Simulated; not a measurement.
# In2S3 (R-3c): band gap by G0W0 on HSE06, part 2 of 2

How far does one-shot GW move the HSE06 gap of In2S3 (R-3c)?

HSE06, then G0W0 on it, plane waves, PAW. Known limits of the many-body steps: finite bands, screening cutoff and k mesh; no spin-orbit coupling in G0W0; d shells not analysed.

So far. Step 2 (HSE06 levels on the mesh and at listed points): Over mesh and listed points the gap is 1.565 eV, from k = (0.184, -0.184, 0.000) to k = Γ. The least direct gap found is 1.805 eV, at k = Γ. On the 4×4×4 mesh alone the same run gives 1.640 eV, so that mesh misses an edge of HSE06: 1.640 − 1.565 = +0.075 eV.

In doubt: masses and optical values from hybrid runs of this build are listed as unsure (step 3), which bears on the screening that GW takes from such a start.

### 3. One-shot GW

G0W0 replaces the xc potential by a self-energy built once from the orbitals of the start. Levels are corrected in the window of bands that the input names, at points of the mesh.

This step: G0W0 on HSE06, plane waves, PAW.

File input.yaml:

```yaml
crystal:
  lattice:
    - [3.2805, 1.8939975581, 5.8566666667]
    - [-3.2805, 1.8939975581, 5.8566666667]
    - [0.0, -3.7879951162, 5.8566666667]
  atoms:
    - { symbol: In, position: [0.3554877276, 0.3554877276, 0.3554877276] }
    - { symbol: In, position: [0.1445122724, 0.1445122724, 0.1445122724] }
    - { symbol: In, position: [0.6445122724, 0.6445122724, 0.6445122724] }
    - { symbol: In, position: [0.8554877276, 0.8554877276, 0.8554877276] }
    - { symbol: S, position: [0.5471086967, 0.9528913033, 0.25] }
    - { symbol: S, position: [0.25, 0.5471086967, 0.9528913033] }
    - { symbol: S, position: [0.9528913033, 0.25, 0.5471086967] }
    - { symbol: S, position: [0.4528913033, 0.0471086967, 0.75] }
    - { symbol: S, position: [0.75, 0.4528913033, 0.0471086967] }
    - { symbol: S, position: [0.0471086967, 0.75, 0.4528913033] }
kpoints:
  mp_grid: { grid: [4, 4, 4] }
hamiltonian:
  xc: hse06
scf:
  occupations: { method: fixed }
gw:
  n_empty_bands: 1098
  ecut_chi: 170.0
  qp_bands: [v3, c3]
  qp_kpoints: band_edges
  screening: { model: contour_deformation }
```

Started as:

```sh
$ dft run input.yaml --threads 3 --pin off --max-ram 92160MiB --backend cuda --events-out ev --progress --plain --runs-dir out --devices 1 --max-vram 13GiB
```

Numbers of over 12 decimals in the logs are rounded to 6 here.

Output:

```text
GPUs: using 1 of 1 available (devices: 1).
[...]
GPU FFT provider: cuFFT
GPU libraries: cuBLAS 13.8.2, cuFFT 12.4.0, cuSOLVER 12.3.4
Crystal: 10 atoms, lattice volume = 218.334 Å³
Basis set: ecut = 420 eV, 4243 PW (Γ)
Bands: 54, of which v1, the nominal top of the filled ones, is band 44 counted from 1 (43 counted from 0)
Symmetry: 12 space group operations
[...]
k-points: 13 of 64
[...]
GPU buffer pool allocated for 110592 grid points (all kernels)
[...]
SCF iter   1: F=—  HF=-27808.913395 eV  |F-HF|=—  |Δ(HF+E_count)|=         —  Δρ=1.51e-3  dr2=4.40e-3  ethr=1.77e-3  ⟨swp⟩=10.1  Hψ=3540  notcnv=0
[...]
SCF iter   4: F=-27808.917943 eV  HF=-27808.917921 eV  |F-HF|=2.19e-5  |Δ(HF+E_count)|=   1.48e-4  Δρ=1.26e-4  dr2=2.10e-5  ethr=8.34e-8  ⟨swp⟩=3.5  Hψ=1907  notcnv=0
SCF 1 stopped early in 4 iterations: F = -27808.917943 eV  dr2 = 2.10e-5
[...]
GPU FFT provider: cuFFT
GPU libraries: cuBLAS 13.8.2, cuFFT 12.4.0, cuSOLVER 12.3.4
[...]
GPU buffer pool allocated for 110592 grid points (all kernels)
[...]
Frozen-core exchange: fock
SCF iter   1: F=—  HF=-27828.410114 eV  |F-HF|=—  |Δ(HF+E_count)|=         —  Δρ=6.28e-3  dr2=5.63e-2  ethr=2.38e-7  ⟨swp⟩=10.5  Hψ=4926  notcnv=0
[...]
SCF iter   5: F=-27828.430117 eV  HF=-27828.430136 eV  |F-HF|=1.81e-5  |Δ(HF+E_count)|=   5.30e-4  Δρ=1.39e-4  dr2=3.80e-5  ethr=8.27e-8  ⟨swp⟩=5.1  Hψ=2375  notcnv=0
SCF 2 stopped early in 5 iterations: F = -27828.430117 eV  dr2 = 3.80e-5
[...]
hybrid outer 1: dexx = +4.018e-2 eV, tail = 1.27e-4 eV
GPU FFT provider: cuFFT
GPU libraries: cuBLAS 13.8.2, cuFFT 12.4.0, cuSOLVER 12.3.4
GPU buffer pool allocated for 110592 grid points (all kernels)
[...]
Frozen-core exchange: fock
SCF iter   1: F=—  HF=-27828.429121 eV  |F-HF|=—  |Δ(HF+E_count)|=         —  Δρ=5.62e-5  dr2=9.23e-6  ethr=7.24e-7  ⟨swp⟩=2.8  Hψ=1568  notcnv=0
[...]
SCF iter   4: F=-27828.429122 eV  HF=-27828.429122 eV  |F-HF|=1.06e-8  |Δ(HF+E_count)|=   8.53e-8  Δρ=2.78e-6  dr2=1.43e-8  ethr=2.66e-10  ⟨swp⟩=3.1  Hψ=1875  notcnv=0
SCF 3 converged in 4 iterations: F = -27828.429122 eV  dr2 = 1.43e-8
[...]
NSCF: frozen V_eff on 13 k-points
Exchange-term sweep: 0 of 13 (spin, k) points
Exchange-term sweep: 1 of 13 (spin, k) points
Exchange-term sweep: 2 of 13 (spin, k) points
Exchange-term sweep: 3 of 13 (spin, k) points
Exchange-term sweep: 4 of 13 (spin, k) points
Exchange-term sweep: 5 of 13 (spin, k) points
Exchange-term sweep: 6 of 13 (spin, k) points
Exchange-term sweep: 7 of 13 (spin, k) points
Exchange-term sweep: 8 of 13 (spin, k) points
Exchange-term sweep: 9 of 13 (spin, k) points
Exchange-term sweep: 10 of 13 (spin, k) points
Exchange-term sweep: 11 of 13 (spin, k) points
Exchange-term sweep: 12 of 13 (spin, k) points
Exchange-term sweep: 13 of 13 (spin, k) points
G₀W₀ screening: q 1/13
[... further progress lines ...]
[...]
Free energy (F): -27828.429121 eV
Frozen-core exchange: fock
[...]
Internal energy: -27828.429121 eV  (E = F + TS)
E sigma→0 (E₀):  -27828.429121 eV
Fermi energy:    6.422098 eV
[...]
--- Band table (eV; the first three rows and the last of 13) ---
  k-point 0: bands = [... 40 lower, 6.2067, 6.2067, 6.2567, 6.2567, 8.0619, 9.8497, 10.4308, 12.5939, ... 1 higher]
  k-point 1: bands = [... 40 lower, 5.7960, 5.8393, 6.2846, 6.4219, 9.5255, 9.7678, 10.7798, 11.6480, ... 1 higher]
  k-point 2: bands = [... 40 lower, 5.4570, 5.4570, 6.3027, 6.3027, 9.7647, 9.7647, 10.7928, 10.7928, ... 1 higher]
  k-point 12: bands = [... 40 lower, 6.1807, 6.1807, 6.1807, 6.1807, 9.6976, 9.6976, 11.0801, 11.0801, ... 1 higher]
  guard bands above this table: 5 of the run's 54 bands. The solve was not asked for them (output.publish_guard_bands: true or output.eigenvalues: true publishes all)
--- G₀W₀: contour deformation, 7 samples at zero and on the imaginary axis and 2 off it, 64 q-points, 1098 empty bands' worth ---
  eigenvalues of the whole cell's RPA ε∞ on this k-mesh (on a slab, of 1 + 4πα/V) = 6.3655, 6.5410, 6.5410; static W/v taken at q = 0 is 0.154208
  gw.qp_kpoints: band_edges: 13 of 13 stored k-points solved, in 1 pass; an edge of the gap read off the rows below is read off those points alone
    ik  band        ε_KS         Σx   Σc(E_QP)       V_xc       Z   E_QP_lin       E_QP  E_QP is
     0    42      6.2067   -18.9412     1.7592   -16.9058  0.7740     5.9295     5.9305  root
     0    43      6.2567   -18.3081     1.8345   -16.2078  0.7696     5.9900     5.9909  root
     0    44      6.2567   -18.3081     1.8345   -16.2078  0.7696     5.9900     5.9909  root
     0    45      8.0619   -11.7246    -3.7291   -15.3849  0.8142     7.9932     7.9932  root
     0    46      9.8497   -10.7776    -3.7005   -14.4985  0.7920     9.8701     9.8701  root
     0    47     10.4308    -8.4170    -4.0004   -12.3800  0.8082    10.3934    10.3934  root
     1    42      5.8393   -18.4491     1.7581   -16.4211  0.7723     5.5684     5.5694  root
     1    43      6.2846   -18.3598     1.8314   -16.2589  0.7697     6.0140     6.0150  root
     1    44      6.4219   -18.5653     1.8140   -16.4804  0.7701     6.1500     6.1510  root
     1    45      9.5255   -11.8482    -3.7587   -15.5805  0.8023     9.4991     9.4991  root
     1    46      9.7678   -10.7470    -3.6765   -14.4389  0.7942     9.7832     9.7832  root
     1    47     10.7798    -9.7184    -4.1239   -13.8310  0.7968    10.7685    10.7685  root
     2    42      5.4570   -18.0997     1.9825   -15.8522  0.7647     5.1909     5.1921  root
     2    43      6.3027   -18.5204     1.8173   -16.4304  0.7704     6.0290     6.0301  root
     2    44      6.3027   -18.5204     1.8173   -16.4304  0.7704     6.0290     6.0301  root
     2    45      9.7647   -10.0461    -3.7997   -13.8361  0.8023     9.7550     9.7550  root
     2    46      9.7647   -10.0461    -3.7997   -13.8361  0.8023     9.7550     9.7550  root
     2    47     10.7928   -10.5929    -4.2099   -14.7951  0.7946    10.7851    10.7851  root
     3    42      5.9532   -18.5650     1.8200   -16.4739  0.7714     5.6811     5.6821  root
     3    43      6.1593   -18.2211     1.8730   -16.0774  0.7684     5.8877     5.8887  root
     3    44      6.2871   -18.7955     1.7403   -16.7858  0.7737     6.0168     6.0177  root
     3    45      9.6560   -11.2803    -3.6708   -14.9555  0.7963     9.6604     9.6604  root
     3    46      9.9556   -11.2579    -3.8230   -15.0639  0.7988     9.9386     9.9386  root
     3    47     10.9223    -9.7644    -4.1653   -13.9201  0.7943    10.9127    10.9127  root
     4    42      5.9741   -18.4409     1.8549   -16.3154  0.7691     5.7024     5.7034  root
     4    43      6.0131   -18.4739     1.8376   -16.3627  0.7705     5.7385     5.7395  root
     4    44      6.1789   -18.5105     1.8169   -16.4181  0.7709     5.9023     5.9033  root
     4    45      9.8944   -10.3698    -3.8372   -14.2073  0.7991     9.8947     9.8948  root
     4    46     10.1465    -9.9397    -3.9720   -13.8951  0.8025    10.1300    10.1299  root
     4    47     10.3077   -10.2412    -4.0225   -14.2458  0.8010    10.2898    10.2898  root
     5    42      6.1448   -18.5026     1.8789   -16.3540  0.7685     5.8740     5.8751  root
     5    43      6.1501   -18.5421     1.7786   -16.4942  0.7716     5.8797     5.8807  root
     5    44      6.4221   -18.6084     1.7836   -16.5521  0.7715     6.1485     6.1494  root
     5    45      9.5593   -10.4347    -3.6736   -14.1085  0.8000     9.5596     9.5596  root
     5    46     10.1993   -10.4846    -4.0220   -14.4867  0.8020    10.1795    10.1795  root
     5    47     10.6020    -9.8136    -4.0976   -13.8950  0.7995    10.5858    10.5858  root
     6    42      5.8855   -18.6431     1.7844   -16.5858  0.7731     5.6116     5.6126  root
     6    43      6.2754   -18.8065     1.7579   -16.7792  0.7731     6.0050     6.0060  root
     6    44      6.3141   -18.6352     1.8040   -16.5566  0.7711     6.0384     6.0394  root
     6    45     10.2576   -10.8348    -3.8918   -14.7378  0.7922    10.2688    10.2688  root
[...]
11    42      5.8325   -18.3210     1.9378   -16.1110  0.7670     5.5592     5.5603  root
    11    43      6.1059   -18.4778     1.8164   -16.3856  0.7705     5.8291     5.8301  root
    11    44      6.1059   -18.4778     1.8164   -16.3856  0.7705     5.8291     5.8301  root
    11    45     10.1306   -10.3279    -3.9322   -14.2534  0.7995    10.1238    10.1238  root
    11    46     10.1306   -10.3279    -3.9322   -14.2534  0.7995    10.1238    10.1238  root
    11    47     10.6719    -9.7976    -4.1145   -13.8961  0.7992    10.6558    10.6558  root
    12    42      6.1807   -18.5850     1.8375   -16.4759  0.7705     5.9081     5.9091  root
    12    43      6.1807   -18.5850     1.8375   -16.4759  0.7705     5.9081     5.9091  root
    12    44      6.1807   -18.5850     1.8375   -16.4759  0.7705     5.9081     5.9091  root
    12    45      9.6976   -10.1011    -3.8461   -13.9332  0.8029     9.6836     9.6836  root
    12    46      9.6976   -10.1011    -3.8461   -13.9332  0.8029     9.6836     9.6836  root
    12    47     11.0801    -8.9332    -4.1592   -13.0105  0.8061    10.9984    10.9983  root
```

The job ended after 6 min (1 × NVIDIA H100 80GB HBM3 (shared by 6 runs) with 3 threads of AMD EPYC 7R13 (Zen 3), shared host; peak memory 5.8 GiB).

This step gave:

```
bands summed                                    : 1142
RPA ε∞ on this mesh (eigenvalues)               : 6.366, 6.541, 6.541
plane waves in the screening matrix             : 1087
q-points in the mesh                            : 64
G0W0 gap over the corrected points              : 1.842 eV
k of the valence top                            : 0, 0, 0.25
k of the conduction bottom                      : 0, 0, 0
starting gap on the mesh                        : 1.640 eV
Z at the valence top                            : 0.7701
Z at the conduction bottom                      : 0.8142
least direct G0W0 gap over the corrected points : 2.002 eV
```

Over all 13 irreducible mesh points the G0W0 gap is 1.842 eV, from k = (0.000, 0.000, 0.250) to k = Γ. The HSE06 gap of this run on the mesh is 1.640 eV. The two states that bound the G0W0 gap lie that far apart at the start, so the correction of the gap is 1.842 − 1.640 = +0.202 eV.

Labels follow the order of the start: v1 is the top filled band, c1 the lowest empty one; levels that stay degenerate share a row, the window can cut a multiplet, doubted levels are not marked in this list, bands outside the window were not corrected, and the list may be a part of the corrected levels. The levels before and after the correction (eV, zero at the valence-band top of each column):

```csv
,conduction bottom,valence top
HSE06,1.64,0.00
G0W0,1.84,0.00
```

```csv
,level,occupation,energy (eV)
HSE06,Γ v3,2,-0.215
HSE06,Γ v2-v1,2,-0.165
HSE06,Γ c1,0,1.640
HSE06,Γ c2,0,3.428
HSE06,Γ c3,0,4.009
HSE06,(0 0 0.25) v3,2,-0.583
HSE06,(0 0 0.25) v2,2,-0.138
HSE06,(0 0 0.25) v1,2,0.000
HSE06,(0 0 0.25) c1,0,3.103
HSE06,(0 0 0.25) c2,0,3.346
HSE06,(0 0 0.25) c3,0,4.358
G0W0,Γ v3,2,-0.220
G0W0,Γ v2-v1,2,-0.160
G0W0,Γ c1,0,1.842
G0W0,Γ c2,0,3.719
G0W0,Γ c3,0,4.242
G0W0,(0 0 0.25) v3,2,-0.582
G0W0,(0 0 0.25) v2,2,-0.136
G0W0,(0 0 0.25) v1,2,0.000
G0W0,(0 0 0.25) c1,0,3.348
G0W0,(0 0 0.25) c2,0,3.632
G0W0,(0 0 0.25) c3,0,4.618
```

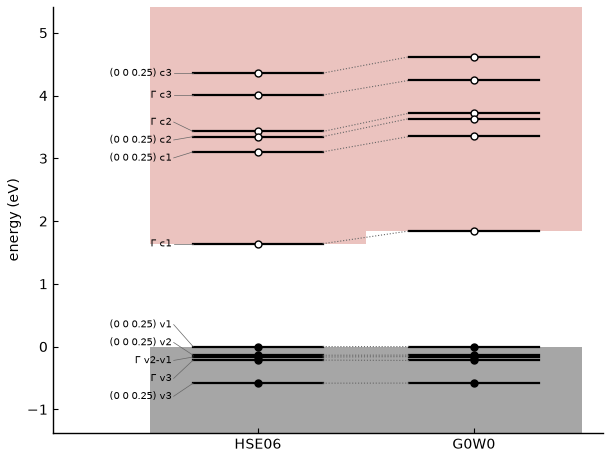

Levels before and after the correction. Shaded: valence and conduction bands. Filled marks are occupied levels, open marks empty ones.

The parts of the quasiparticle energy for the two states that bound the G0W0 gap, in eV on the run's own scale (QP = start + Σx + Σc − Vxc, with Σc at the quasiparticle energy):

```csv
edge,k,band,start,Σx,Σc,Vxc,Z,QP
valence top,"(0.000, 0.000, 0.250)",44,6.422,−18.565,1.814,−16.480,0.770,6.151
conduction bottom,Γ,45,8.062,−11.725,−3.729,−15.385,0.814,7.993
```

For a hybrid start, Vxc holds its share of exact exchange.

### 4. The runs together

Each gap is the least one over the points named; times are wall times on shared hosts, not benchmarks. A G0W0 time includes the run's own self-consistent start. Runs with listed points see these and the mesh alone, so an edge that moves elsewhere is missed.

```csv
level,mesh,"files, cutoff","bands summed, screening",points,gap (eV),valence top,conduction bottom,least direct gap (eV),time
HSE06,4×4×4,"soft_2 PAW, 420 eV",-,mesh and listed points,1.565,"(0.184, -0.184, 0.000)",Γ,1.805,66 s
G0W0@HSE06,4×4×4,"soft_2 PAW, 420 eV","1142, 170 eV",all 13 irreducible mesh points,1.842,"(0.000, 0.000, 0.250)",Γ,2.002,6 min
```

### 5. Summary of results

```json
{
  "HSE06 gap over mesh and listed points": "1.565 eV, from k = (0.184, -0.184, 0.000) to k = Γ",
  "G0W0@HSE06 gap over all 13 irreducible mesh points": "1.842 eV, from k = (0.000, 0.000, 0.250) to k = Γ",
  "GW settings": "4×4×4 mesh, 1098 empty bands, screening to 170 eV",
  "known limits": "finite bands, screening cutoff and k mesh; no spin-orbit coupling in G0W0; d shells not analysed"
}
```

In words: Over all 13 irreducible mesh points the G0W0 gap is 1.842 eV, from k = (0.000, 0.000, 0.250) to k = Γ. The HSE06 gap of this run on the mesh is 1.640 eV. The two states that bound the G0W0 gap lie that far apart at the start, so the correction of the gap is 1.842 − 1.640 = +0.202 eV. The valence state moves by 6.151 − 6.422 = −0.271 eV and the conduction state by 7.993 − 8.062 = −0.069 eV, on the run's own scale; how far single levels stand from their limit in bands is not shown. Over mesh and listed points, HSE06 puts the valence top at k = (0.184, -0.184, 0.000), where no G0W0 correction was computed. The G0W0 gap over the whole zone is therefore not known from this run; at its settings it can only be equal to or under the 1.842 eV found, and no correction is carried over from another point. For the start itself the gap is 1.565 eV over mesh and listed points and 1.640 eV on the mesh of the G0W0 run. No second run with other bands and screening cutoff is shown, so the distance to the basis limit is not known. On another start, G0W0@PBEsol runs of this series (4×4×4 mesh, soft_2 PAW; not shown as steps) give 1.469 eV with 224 bands and 51 eV, 1.344 eV with 554 bands and 102 eV and 1.295 eV with 1142 bands and 170 eV. G0W0 on other starts in this series, not shown as steps and not all at these settings: 1.295 eV on PBEsol (4×4×4, soft_2 PAW, 1142 bands, 170 eV) and 1.204 eV on LDA (4×4×4, soft_2 PAW, 1142 bands, 170 eV). Two runs of this series at another level, not shown as steps, test spin-orbit coupling. PBEsol+SOC against PBEsol: 0.496 − 0.493 = +0.003 eV, with the same mesh, set of files (read in its fully relativistic form for the spin-orbit run) and cutoff, and both edges at the same k points. The spin-orbit run sees mesh and listed points alone, so its gap is an upper bound: the coupling can move an edge off these points, and the change over the zone, its sign included where it is small, is not known. What spin-orbit coupling does to the G0W0 levels was not computed, so no sum with the G0W0 gap is formed. The G0W0 runs are scalar-relativistic. One-shot GW is known to converge slowly in bands for compounds with shallow d shells. The cell holds In; the filling of the d shell and its place against the gap were not analysed here. No pair of G0W0 runs that differ in the mesh alone is shown (4×4×4 is a supercell whose nearest images lie 26 Å apart), so the error from the mesh is not known here. G0W0 is shown with one set of atomic data (soft_2 PAW), so the error from the files is not known here.

[Paths, hosts, dates, memory and timing lines, banners, echoed tables and standing remarks are left out of the program output.]

[Logs are printed without paths, hosts, clocks, repeated set-up lines and the standing remarks that a program may print on its own settings, such as how far it seeks lower states.]

[Runs of the session that timed out or met a known fault of the program may be left out.]

[Cells called generated may have been cut or substituted from an entry of the Crystallography Open Database or the Materials Project.]

[Hosts, paths, dates, database ids (printed as entryN), source tags and the programs' standing remarks are cut or masked in the printed files.]

[Where an RPA ε∞ is given, it is that of the G0W0 mesh and is not shown converged in it. Names of k-points follow the symmetry that the program found, which can be lower than the space group named. Band edges on a path are those of the sampled points; other points can move an edge, and change direct to indirect where valleys lie close.]

[Hybrid gaps are those of their k-mesh and are not shown converged in it.]
